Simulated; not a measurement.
# AlP: how the functional changes the phonons

AlP in the cubic space group F4̄3m. Each set was computed in Quantum ESPRESSO at the lattice constants that its functional gives at zero pressure. Both runs share their settings: phonons from the forces in 3 × 3 × 3 supercells with displaced atoms (a plane-wave cutoff of 544 eV and 6 × 6 × 6 k-points for the unit cell).

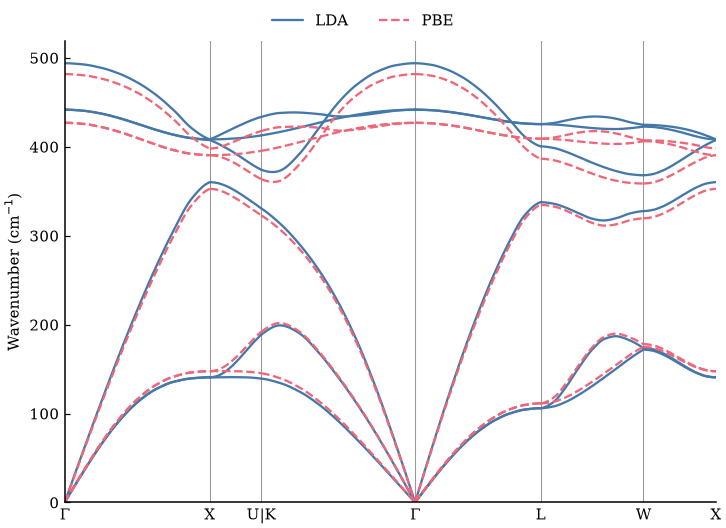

```
functional  lattice constants  highest frequency on the path
       LDA        a = 5.432 Å                       494 cm⁻¹
       PBE        a = 5.506 Å                       482 cm⁻¹
```

The larger the cell, the lower the top of the spectrum: from LDA to PBE the volume grows by 4.1 % and the highest frequency falls by 2.5 %.

Measured cost of this study's runs, whether or not they are used above (AlP, cutoff 40 Ry), on shared hosts:

| program | run | level | atoms | k-mesh | supercell | hardware | runs | wall time |
| --- | --- | --- | --- | --- | --- | --- | --- | --- |
| Quantum ESPRESSO's pw.x | SCF | LDA | 2 | 6×6×6 | – | 8 MPI ranks of Arm Neoverse V2 | 1 | 1.2 s |
| Quantum ESPRESSO's pw.x | cell relaxation | LDA | 2 | 8×8×8 | – | 8 MPI ranks of Arm Neoverse V2 | 1 | 3.9 s |
| Quantum ESPRESSO's pw.x | SCF | LDA | 2 | 8×8×8 | – | 8 MPI ranks of Arm Neoverse V2 | 1 | 1.6 s |
| Quantum ESPRESSO's ph.x | phonons by linear response | LDA | 2 | 8×8×8 | – | 8 MPI ranks of Arm Neoverse V2 | 1 | 13 s |
| Quantum ESPRESSO's pw.x | SCF | LDA | 54 in the unit cell | 2×2×2 | 3×3×3 | 4 MPI ranks of Arm Neoverse V2 | 2 | 9.6 to 10 min each |
| Quantum ESPRESSO's pw.x | SCF | PBE | 2 | 6×6×6 | – | 8 MPI ranks of Intel Xeon 6975P-C (Granite Rapids) | 1 | 2.1 s |
| Quantum ESPRESSO's pw.x | cell relaxation | PBE | 2 | 8×8×8 | – | 8 MPI ranks of Intel Xeon 6975P-C (Granite Rapids) | 1 | 6 s |
| Quantum ESPRESSO's pw.x | SCF | PBE | 2 | 8×8×8 | – | 8 MPI ranks of Intel Xeon 6975P-C (Granite Rapids) | 1 | 2.7 s |
| Quantum ESPRESSO's ph.x | phonons by linear response | PBE | 2 | 8×8×8 | – | 8 MPI ranks of Intel Xeon 6975P-C (Granite Rapids) | 1 | 16 s |
| Quantum ESPRESSO's pw.x | SCF | PBE | 54 in the unit cell | 2×2×2 | 3×3×3 | 4 MPI ranks of Intel Xeon 6975P-C (Granite Rapids) | 1 | 6.4 min |

Each time is that of one step. Some steps read the files of earlier runs, which need not all be listed here.

[This study's Quantum ESPRESSO runs used version 7.5.]
